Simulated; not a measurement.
## Geometry relaxation of Ta$_{8}$NiN$_{8}$ (part 1 of 3)

- system: Ta$_{8}$NiN$_{8}$ (slab, 17 atoms in the cell)
- method: DFT PBE, scalar-relativistic, plane waves, PAW, spin-polarised

The structure derives from an entry of the Crystallography Open Database. The input holds or restrains some coordinates. Forces given for the steps count only the free coordinates. It belongs to a series of runs on one base structure; here: Ni at a top N site, atoms relaxed. Figures and captions count atoms from 1; the log counts them from 0 in places.

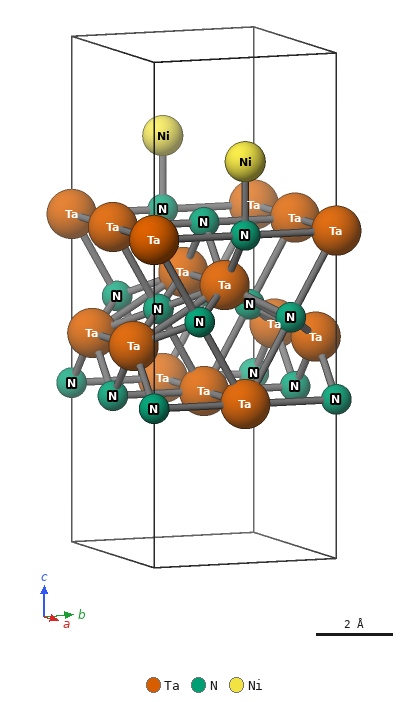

Figure 1. The structure as given in the input (ball-and-stick view of the cell of the calculation, with the vacuum cut short, seen slightly off an axis). An atom can appear more than once, as a periodic image.

Results in brief

```tsv
quantity	value
outcome	converged under the restraints of the input
electrons treated	162
free energy	−88367.0992 eV
work function, top face	3.76 eV
work function, bottom face	4.71 eV
Fermi energy	1.831 eV
gap on the k-point mesh	none (metallic)
net moment of the cell	−1.36 μB
integrated absolute moment	3.28 μB
final volume	737.32 Å³
work function (upper face)	3.76 eV
largest force (length of the vector) at the end, held atoms and coordinates included	1.671 eV/Å
hardware	4 threads of Arm Neoverse V2, 24 GiB of memory available, shared host
wall time	10 min (CPU time 40 min)
peak memory	2.3 GiB
```

Spin–orbit coupling is left out, which matters for Ta.

Input file
```yaml
crystal:
  lattice:
    - [5.816, 0.0, 0.0]
    - [0.0, 5.18499926, 0.0]
    - [0.0, 0.0, 24.4503409826]
  atoms:
    - { symbol: Ta, position: [0.0, 0.5, 0.368093026] }
    - { symbol: Ta, position: [0.5, 0.5, 0.368093026] }
    - { symbol: "N", position: [0.0, 0.0, 0.368093026] }
    - { symbol: "N", position: [0.5, 0.0, 0.368093026] }
    - { symbol: Ta, position: [0.25, 0.0, 0.4293101816] }
    - { symbol: Ta, position: [0.75, 0.0, 0.4293101816] }
    - { symbol: "N", position: [0.0, 0.25, 0.4599187594] }
    - { symbol: "N", position: [0.5, 0.25, 0.4599187594] }
    - { symbol: "N", position: [0.0, 0.75, 0.4599187594] }
    - { symbol: "N", position: [0.5, 0.75, 0.4599187594] }
    - { symbol: Ta, position: [0.25, 0.5, 0.4905273372] }
    - { symbol: Ta, position: [0.75, 0.5, 0.4905273372] }
    - { symbol: Ta, position: [0.0, 0.0, 0.5517444927] }
    - { symbol: Ta, position: [0.5, 0.0, 0.5517444927] }
    - { symbol: "N", position: [0.0, 0.5, 0.5517444927] }
    - { symbol: "N", position: [0.5, 0.5, 0.5517444927] }
    - { symbol: Ni, position: [0.0, 0.5, 0.631906974], spin: 2.0 }
basis:
  ecutwfc: 420.0
  fft_grid_basis: typed
kpoints:
  mp_grid: { grid: [5, 5, 1] }
hamiltonian:
  xc: pbe
  pseudopotentials: { kind: paw }
scf:
  occupations: { method: gaussian, width: 0.05 }
output:
  forces: true
  eigenvalues: true
  populations: true
efield:
  axis: 3
  dipole_correction: true
  ramp_width: 0.04
magnetization:
  spin_polarized: true
relax:
  adjacent_minimum: "off"
  f_tol: 0.04
  max_steps: 40
  constraints: [{ sites: [0, 1, 2, 3, 4, 5] }]
```

Run as:
```bash
dft run input.yaml --threads 4 --pin off --max-ram 8847MiB --backend cpu --events-out ev --progress --plain --runs-dir out
```

Output
```
Engine: dft, aarch64-unknown-linux-gnu
Pseudopotentials: kind: paw
Pseudopotential: Ta, paw, valence charge 13, recommended cutoff 420 eV (normal), Ta.paw
Pseudopotential: N, paw, valence charge 5, recommended cutoff 420 eV (normal), N.paw
Pseudopotential: Ni, paw, valence charge 18, recommended cutoff 420 eV (normal), Ni.paw
Functional definition: PBE
  parameter kappa = 0.804
  parameter beta = 0.06672455060314922
  exchange = pbe_x(kappa = kappa, mu = beta*pi^2/3)
  correlation = pbe_c(beta = beta)
Crystal: 17 atoms, lattice volume = 737.323 Å³
Basis set: ecut = 420 eV, 14403 PW (Γ), exchange–correlation on 80×72×360 points (8 copies of the dense FFT grid, shifted against one another)
Bands: 99, of which v1, the nominal top of the filled ones, is band 81 counted from 1 (80 counted from 0)
Symmetry: 4 space group operations
k-points: 9 of 25
Non-local potential: Ta, projectors of the file, l = 0: 3, l = 1: 2, l = 2: 2, l = 3: 1
Non-local potential: N, projectors of the file, l = 0: 2, l = 1: 2, l = 2: 1
Non-local potential: Ni, projectors of the file, l = 0: 3, l = 1: 2, l = 2: 3, l = 3: 1
PAW form: soft (Blöchl's): semilocal exchange-correlation on the pseudo side does not see the compensation charge
PAW one-centre angular grid: Ta, 590 points (default); XC on 64 Gauss nodes
PAW one-centre angular grid: N, 110 points (default); XC on 64 Gauss nodes
PAW one-centre angular grid: Ni, 590 points (default); XC on 64 Gauss nodes
Initial density: superposition of atomic densities (neutral atoms: chi_scale 0, normalization atom)
Starting moments: Σ|m| = 2 μB on 1 of 17 sites
Initial wavefunctions: pseudopotential atomic-orbital guess
Functional: x = pbe(κ = 0.804, μ = 0.2195149727645171), c = pbe(β = 0.06672455060314922)
SCF iter   1: F=—  HF=-88387.843240 eV  |F-HF|=—  |Δ(HF+E_count)|=         —  Δρ=4.86e-2 (↑4.67e-2 ↓4.86e-2)  dr2=1.24e2  dr2_m=4.90e-1  M=1.315 μB ∫|m|=1.780 μB  β_m=0.88  ethr=3.10e-3  p=-0.000 e·Å  D=-3.53e-6 V/Å  ΔV_dip=0.00 eV  dr2_dipole=3.01e-1  V_vac-E_F(+/−)=5.98/5.98 eV  ⟨swp⟩=9.8  Hψ=8838  notcnv=0  defer=3
Mixer restart at iter 1: flushing history
efield: sawtooth ramp at fractional position 0.9800 (placed from the atoms, in the widest stretch of the axis that holds none; the zero of the levels goes with the place), width 0.0400; the density the first Hamiltonian is built on has a dipole p = -0.000 e·Å; the dipole correction subtracts the counter field D = -3.53e-6 V/Å, which shifts the + side's vacuum level by +0.00 eV against the − side's; the planar-averaged density in the ramp window peaks in size at 8.3e-6 e/Å³
preconditioner: auto → LDOS  [metal: Δε(μ)=0.005 eV  Ē_g=9.112 eV  σ=0.050 eV  W_gap=0.06  n_scr=116 (ndim 8)  ℏωp=13.0 eV  f_vac=0.619  D(μ)=19.16/eV (n_scr^D=118)]
spin=Collinear: LDOS preconditioning applied to the charge; magnetization (m = ρ↑ − ρ↓) channel mixes plain (no charge-response kernel on spin).
SCF iter   2: F=—  HF=-88369.432119 eV  |F-HF|=—  |Δ(HF+E_count)|=    1.84e1  Δρ=2.15e-2 (↑2.11e-2 ↓2.15e-2)  dr2=3.30e1  dr2_m=3.93e-2  M=1.070 μB ∫|m|=1.799 μB  β_m=0.41  ethr=3.10e-3  p=-0.070 e·Å  D=-1.71e-2 V/Å  ΔV_dip=0.42 eV  dr2_dipole=1.73e0  V_vac-E_F(+/−)=5.48/5.07 eV  ⟨swp⟩=4.6  Hψ=4327  notcnv=0  defer=189
density mixer auto → msr1: a metal under ldos (density of states about μ 1.52 of a free-electron gas's, 116 screened modes)
SCF iter   3: F=—  HF=-88365.154284 eV  |F-HF|=—  |Δ(HF+E_count)|=    4.28e0  Δρ=8.39e-3 (↑8.06e-3 ↓8.39e-3)  dr2=3.30e0  dr2_m=2.43e-2  M=1.016 μB ∫|m|=1.708 μB  β_m=0.57  ethr=3.10e-3  p=-0.043 e·Å  D=-1.07e-2 V/Å  ΔV_dip=0.26 eV  dr2_dipole=8.24e-1  V_vac-E_F(+/−)=4.74/4.48 eV  ⟨swp⟩=3.7  Hψ=3141  notcnv=0  defer=191
SCF iter   4: F=—  HF=-88365.489892 eV  |F-HF|=—  |Δ(HF+E_count)|=   3.36e-1  Δρ=4.66e-3 (↑4.56e-3 ↓4.66e-3)  dr2=6.51e-1  dr2_m=7.08e-2  M=0.932 μB ∫|m|=1.579 μB  β_m=0.64  ethr=2.04e-3  p=0.058 e·Å  D=1.41e-2 V/Å  ΔV_dip=-0.35 eV  dr2_dipole=1.05e-1  V_vac-E_F(+/−)=4.42/4.77 eV  ⟨swp⟩=3.0  Hψ=2695  notcnv=0  defer=178
SCF iter   5: F=—  HF=-88365.580600 eV  |F-HF|=—  |Δ(HF+E_count)|=   9.07e-2  Δρ=4.35e-3 (↑2.17e-3 ↓4.35e-3)  dr2=1.07e-1  dr2_m=6.04e-2  M=0.773 μB ∫|m|=1.520 μB  β_m=0.82  ethr=4.02e-4  p=0.098 e·Å  D=2.41e-2 V/Å  ΔV_dip=-0.59 eV  dr2_dipole=1.09e-3  V_vac-E_F(+/−)=4.12/4.71 eV  ⟨swp⟩=3.0  Hψ=2654  notcnv=0  defer=178
SCF iter   6: F=—  HF=-88365.638684 eV  |F-HF|=—  |Δ(HF+E_count)|=         —  Δρ=2.70e-3 (↑2.70e-3 ↓2.48e-3)  dr2=8.58e-2  dr2_m=3.20e-2  M=0.520 μB ∫|m|=1.538 μB  β_m=0.82  ethr=6.59e-5  p=0.118 e·Å  D=2.89e-2 V/Å  ΔV_dip=-0.71 eV  dr2_dipole=1.45e-2  V_vac-E_F(+/−)=3.96/4.66 eV  ⟨swp⟩=2.9  Hψ=3244  notcnv=0  defer=178
SCF iter   7: F=—  HF=-88365.659972 eV  |F-HF|=—  |Δ(HF+E_count)|=   2.13e-2  Δρ=1.96e-3 (↑9.81e-4 ↓1.96e-3)  dr2=4.99e-2  dr2_m=4.83e-3  M=0.316 μB ∫|m|=1.679 μB  β_m=0.85  ethr=5.30e-5  p=0.121 e·Å  D=2.96e-2 V/Å  ΔV_dip=-0.72 eV  dr2_dipole=2.19e-3  V_vac-E_F(+/−)=3.90/4.62 eV  ⟨swp⟩=2.4  Hψ=2922  notcnv=0  defer=175
SCF iter   8: F=—  HF=-88365.668715 eV  |F-HF|=—  |Δ(HF+E_count)|=   8.74e-3  Δρ=1.59e-3 (↑8.14e-4 ↓1.59e-3)  dr2=3.34e-2  dr2_m=4.71e-3  M=0.227 μB ∫|m|=1.897 μB  β_m=0.82  ethr=3.08e-5  p=0.123 e·Å  D=3.02e-2 V/Å  ΔV_dip=-0.74 eV  dr2_dipole=2.35e-3  V_vac-E_F(+/−)=3.88/4.62 eV  ⟨swp⟩=2.4  Hψ=3380  notcnv=0  defer=168
SCF iter   9: F=—  HF=-88365.670842 eV  |F-HF|=—  |Δ(HF+E_count)|=   2.13e-3  Δρ=1.17e-3 (↑6.86e-4 ↓1.17e-3)  dr2=1.79e-2  dr2_m=2.56e-3  M=0.172 μB ∫|m|=1.948 μB  β_m=0.91  ethr=2.06e-5  p=0.120 e·Å  D=2.94e-2 V/Å  ΔV_dip=-0.72 eV  dr2_dipole=1.63e-3  V_vac-E_F(+/−)=3.92/4.64 eV  ⟨swp⟩=2.0  Hψ=3287  notcnv=0  defer=168
SCF iter  10: F=—  HF=-88365.681940 eV  |F-HF|=—  |Δ(HF+E_count)|=   1.11e-2  Δρ=4.89e-4 (↑4.89e-4 ↓2.59e-4)  dr2=1.06e-2  dr2_m=5.98e-4  M=0.031 μB ∫|m|=2.306 μB  β_m=0.95  ethr=1.10e-5  p=0.125 e·Å  D=3.06e-2 V/Å  ΔV_dip=-0.75 eV  dr2_dipole=2.79e-3  V_vac-E_F(+/−)=3.93/4.68 eV  ⟨swp⟩=2.9  Hψ=3299  notcnv=0  defer=168
SCF iter  11: F=—  HF=-88365.684255 eV  |F-HF|=—  |Δ(HF+E_count)|=   2.31e-3  Δρ=2.45e-4 (↑2.45e-4 ↓2.07e-4)  dr2=2.84e-3  dr2_m=1.67e-4  M=-0.027 μB ∫|m|=2.447 μB  β_m=0.94  ethr=6.54e-6  p=0.125 e·Å  D=3.07e-2 V/Å  ΔV_dip=-0.75 eV  dr2_dipole=6.80e-4  V_vac-E_F(+/−)=3.93/4.68 eV  ⟨swp⟩=2.1  Hψ=2382  notcnv=0  defer=168
SCF iter  12: F=—  HF=-88365.684986 eV  |F-HF|=—  |Δ(HF+E_count)|=   7.31e-4  Δρ=2.18e-4 (↑1.90e-4 ↓2.18e-4)  dr2=9.56e-4  dr2_m=1.52e-4  M=-0.064 μB ∫|m|=2.510 μB  β_m=0.85  ethr=1.75e-6  p=0.125 e·Å  D=3.07e-2 V/Å  ΔV_dip=-0.75 eV  dr2_dipole=1.30e-4  V_vac-E_F(+/−)=3.93/4.68 eV  ⟨swp⟩=2.1  Hψ=2594  notcnv=0  defer=168
SCF iter  13: F=—  HF=-88365.685120 eV  |F-HF|=—  |Δ(HF+E_count)|=         —  Δρ=9.78e-5 (↑8.83e-5 ↓9.78e-5)  dr2=1.17e-4  dr2_m=4.45e-5  M=-0.092 μB ∫|m|=2.550 μB  β_m=0.85  ethr=5.90e-7  p=0.125 e·Å  D=3.06e-2 V/Å  ΔV_dip=-0.75 eV  dr2_dipole=2.40e-5  V_vac-E_F(+/−)=3.93/4.68 eV  ⟨swp⟩=2.4  Hψ=2573  notcnv=0  defer=168
SCF iter  14: F=—  HF=-88365.685173 eV  |F-HF|=—  |Δ(HF+E_count)|=   5.29e-5  Δρ=5.31e-5 (↑3.93e-5 ↓5.31e-5)  dr2=2.09e-5  dr2_m=9.54e-6  M=-0.108 μB ∫|m|=2.572 μB  β_m=0.92  ethr=7.24e-8  p=0.124 e·Å  D=3.05e-2 V/Å  ΔV_dip=-0.75 eV  dr2_dipole=1.68e-7  V_vac-E_F(+/−)=3.93/4.68 eV  ⟨swp⟩=3.0  Hψ=3311  notcnv=0  defer=168
SCF iter  15: F=—  HF=-88365.685186 eV  |F-HF|=—  |Δ(HF+E_count)|=   1.27e-5  Δρ=3.00e-5 (↑2.78e-5 ↓3.00e-5)  dr2=1.62e-5  dr2_m=2.84e-6  M=-0.112 μB ∫|m|=2.572 μB  β_m=0.87  ethr=1.29e-8  p=0.124 e·Å  D=3.05e-2 V/Å  ΔV_dip=-0.75 eV  dr2_dipole=1.47e-6  V_vac-E_F(+/−)=3.93/4.68 eV  ⟨swp⟩=2.6  Hψ=3382  notcnv=0  defer=168
SCF iter  16: F=—  HF=-88365.685194 eV  |F-HF|=—  |Δ(HF+E_count)|=   8.38e-6  Δρ=6.25e-5 (↑1.21e-5 ↓6.25e-5)  dr2=4.01e-5  dr2_m=5.44e-6  M=-0.120 μB ∫|m|=2.585 μB  β_m=0.91  ethr=9.99e-9  p=0.124 e·Å  D=3.05e-2 V/Å  ΔV_dip=-0.74 eV  dr2_dipole=4.45e-6  V_vac-E_F(+/−)=3.93/4.67 eV  ⟨swp⟩=2.9  Hψ=3227  notcnv=0  defer=168
SCF iter  17: F=-88365.685192 eV  HF=-88365.685196 eV  |F-HF|=4.01e-6  |Δ(HF+E_count)|=   1.09e-6  Δρ=1.68e-5 (↑4.27e-6 ↓1.68e-5)  dr2=3.82e-6  dr2_m=5.54e-7  M=-0.124 μB ∫|m|=2.584 μB  ethr=9.99e-9  p=0.124 e·Å  D=3.04e-2 V/Å  ΔV_dip=-0.74 eV  dr2_dipole=8.62e-7  V_vac-E_F(+/−)=3.93/4.68 eV  ⟨swp⟩=18.8  Hψ=10371  notcnv=0
SCF 1 converged in 17 iterations: F = -88365.685192 eV  dr2 = 3.82e-6
  greatest PAW one-centre occupation: 1.002 electrons in one spin orbital (limit 2), on the Ni atom at site 16 (counted from 0), in its partial waves of l = 1
relax step   1: F+E_penalty+E_count = -88365.68519151 eV  Δ(F+E_penalty+E_count) = +0.000e0 eV  max|allowed force component| = 2.470e0 eV/Å  Δτ_max = 0.0000 Å  (17 SCF iters, dr2 threshold 4.00e-5 eV, accepted)
Initial density: handed on by an earlier stage of this run
Starting moments: Σ|m| = 2 μB on 1 of 17 sites; this step starts from the density that it was given
Initial wavefunctions: those handed on with the density
iter 1 solved again at ethr=6.17e-4 eV; its pass at ethr=3.10e-3 eV (dr2=1.00e0 eV) is discarded
SCF iter   1: F=—  HF=-88366.614276 eV  |F-HF|=—  |Δ(HF+E_count)|=         —  Δρ=5.09e-3 (↑5.09e-3 ↓4.98e-3)  dr2=1.07e0  dr2_m=3.00e-2  M=-0.316 μB ∫|m|=2.536 μB  β_m=0.30  ethr=6.17e-4  p=0.124 e·Å  D=3.04e-2 V/Å  ΔV_dip=-0.74 eV  dr2_dipole=6.51e-2  V_vac-E_F(+/−)=3.93/4.67 eV  ⟨swp⟩=1.9  Hψ=6573  notcnv=0  defer=161
efield: sawtooth ramp at fractional position 0.9800 (handed on by an earlier solve), width 0.0400; the density the first Hamiltonian is built on has a dipole p = 0.124 e·Å; the dipole correction subtracts the counter field D = 3.04e-2 V/Å, which shifts the + side's vacuum level by -0.74 eV against the − side's; the planar-averaged density in the ramp window peaks in size at 1.4e-6 e/Å³
preconditioner: auto → LDOS  [metal: Δε(μ)=0.022 eV  Ē_g=7.037 eV  σ=0.050 eV  W_gap=0.24  n_scr=116 (ndim 8)  ℏωp=13.0 eV  f_vac=0.630  D(μ)=14.81/eV (n_scr^D=90)]
spin=Collinear: LDOS preconditioning applied to the charge; magnetization (m = ρ↑ − ρ↓) channel mixes plain (no charge-response kernel on spin).
SCF iter   2: F=—  HF=-88366.528962 eV  |F-HF|=—  |Δ(HF+E_count)|=   8.53e-2  Δρ=3.54e-3 (↑3.54e-3 ↓3.36e-3)  dr2=5.63e-1  dr2_m=1.94e-2  M=-0.357 μB ∫|m|=2.548 μB  β_m=0.54  ethr=6.17e-4  p=0.133 e·Å  D=3.27e-2 V/Å  ΔV_dip=-0.80 eV  dr2_dipole=5.69e-2  V_vac-E_F(+/−)=3.88/4.68 eV  ⟨swp⟩=2.0  Hψ=2365  notcnv=0  defer=168
density mixer auto → msr1: a metal under ldos (density of states about μ 1.79 of a free-electron gas's, 116 screened modes)
SCF iter   3: F=—  HF=-88366.488138 eV  |F-HF|=—  |Δ(HF+E_count)|=   4.08e-2  Δρ=9.94e-4 (↑9.94e-4 ↓9.18e-4)  dr2=6.04e-2  dr2_m=3.40e-3  M=-0.446 μB ∫|m|=2.582 μB  β_m=0.61  ethr=3.47e-4  p=0.141 e·Å  D=3.47e-2 V/Å  ΔV_dip=-0.85 eV  dr2_dipole=9.17e-3  V_vac-E_F(+/−)=3.83/4.68 eV  ⟨swp⟩=2.0  Hψ=2387  notcnv=0  defer=174
SCF iter   4: F=—  HF=-88366.488139 eV  |F-HF|=—  |Δ(HF+E_count)|=         —  Δρ=4.54e-4 (↑4.06e-4 ↓4.54e-4)  dr2=1.42e-3  dr2_m=7.40e-4  M=-0.499 μB ∫|m|=2.613 μB  β_m=0.61  ethr=3.73e-5  p=0.144 e·Å  D=3.54e-2 V/Å  ΔV_dip=-0.86 eV  dr2_dipole=3.78e-6  V_vac-E_F(+/−)=3.81/4.68 eV  ⟨swp⟩=2.0  Hψ=2637  notcnv=0  defer=174
SCF iter   5: F=—  HF=-88366.488792 eV  |F-HF|=—  |Δ(HF+E_count)|=   6.54e-4  Δρ=2.34e-4 (↑2.16e-4 ↓2.34e-4)  dr2=2.67e-4  dr2_m=2.44e-4  M=-0.512 μB ∫|m|=2.631 μB  β_m=0.81  ethr=8.77e-7  p=0.145 e·Å  D=3.55e-2 V/Å  ΔV_dip=-0.87 eV  dr2_dipole=4.47e-8  V_vac-E_F(+/−)=3.81/4.68 eV  ⟨swp⟩=2.3  Hψ=2776  notcnv=0  defer=174
SCF iter   6: F=—  HF=-88366.489215 eV  |F-HF|=—  |Δ(HF+E_count)|=   4.22e-4  Δρ=1.19e-4 (↑8.50e-5 ↓1.19e-4)  dr2=1.55e-4  dr2_m=3.53e-5  M=-0.528 μB ∫|m|=2.657 μB  β_m=0.79  ethr=1.65e-7  p=0.146 e·Å  D=3.58e-2 V/Å  ΔV_dip=-0.88 eV  dr2_dipole=5.51e-6  V_vac-E_F(+/−)=3.81/4.69 eV  ⟨swp⟩=2.9  Hψ=3537  notcnv=0  defer=174
SCF iter   7: F=—  HF=-88366.489249 eV  |F-HF|=—  |Δ(HF+E_count)|=   3.44e-5  Δρ=7.79e-5 (↑4.70e-5 ↓7.79e-5)  dr2=2.53e-5  dr2_m=1.87e-5  M=-0.533 μB ∫|m|=2.671 μB  β_m=0.90  ethr=9.56e-8  p=0.146 e·Å  D=3.59e-2 V/Å  ΔV_dip=-0.88 eV  dr2_dipole=5.42e-10  V_vac-E_F(+/−)=3.81/4.69 eV  ⟨swp⟩=2.3  Hψ=3224  notcnv=0  defer=174
iter 8 did not close the SCF: its close was put off for a magnetic moment that had not settled (scf_convergence_deferred on its scf_iter line)
SCF iter   8: F=-88366.489243 eV  HF=-88366.489292 eV  |F-HF|=4.93e-5  |Δ(HF+E_count)|=   4.32e-5  Δρ=7.80e-5 (↑5.26e-5 ↓7.80e-5)  dr2=6.09e-5  dr2_m=1.33e-5  M=-0.533 μB ∫|m|=2.682 μB  β_m=0.79  ethr=1.56e-8  p=0.146 e·Å  D=3.59e-2 V/Å  ΔV_dip=-0.88 eV  dr2_dipole=1.24e-5  V_vac-E_F(+/−)=3.81/4.69 eV  ⟨swp⟩=15.7  Hψ=10080  notcnv=0
SCF iter   9: F=—  HF=-88366.489304 eV  |F-HF|=—  |Δ(HF+E_count)|=   1.16e-5  Δρ=2.23e-5 (↑1.77e-5 ↓2.23e-5)  dr2=7.26e-6  dr2_m=8.29e-7  M=-0.536 μB ∫|m|=2.691 μB  β_m=0.77  ethr=1.56e-8  p=0.147 e·Å  D=3.60e-2 V/Å  ΔV_dip=-0.88 eV  dr2_dipole=5.99e-7  V_vac-E_F(+/−)=3.81/4.69 eV  ⟨swp⟩=3.0  Hψ=3367  notcnv=0
SCF iter  10: F=—  HF=-88366.489307 eV  |F-HF|=—  |Δ(HF+E_count)|=   2.98e-6  Δρ=1.10e-5 (↑8.95e-6 ↓1.10e-5)  dr2=1.37e-6  dr2_m=3.81e-7  M=-0.536 μB ∫|m|=2.695 μB  β_m=0.89  ethr=4.48e-9  p=0.147 e·Å  D=3.60e-2 V/Å  ΔV_dip=-0.88 eV  dr2_dipole=1.48e-7  V_vac-E_F(+/−)=3.81/4.69 eV  ⟨swp⟩=2.1  Hψ=2712  notcnv=0
SCF iter  11: F=-88366.489299 eV  HF=-88366.489311 eV  |F-HF|=1.24e-5  |Δ(HF+E_count)|=   4.42e-6  Δρ=3.31e-5 (↑5.52e-6 ↓3.31e-5)  dr2=1.23e-5  dr2_m=1.97e-6  M=-0.535 μB ∫|m|=2.697 μB  ethr=8.47e-10  p=0.147 e·Å  D=3.60e-2 V/Å  ΔV_dip=-0.88 eV  dr2_dipole=1.71e-6  V_vac-E_F(+/−)=3.81/4.69 eV  ⟨swp⟩=4.8  Hψ=6532  notcnv=0
SCF 2 converged in 11 iterations: F = -88366.489299 eV  dr2 = 1.23e-5
```
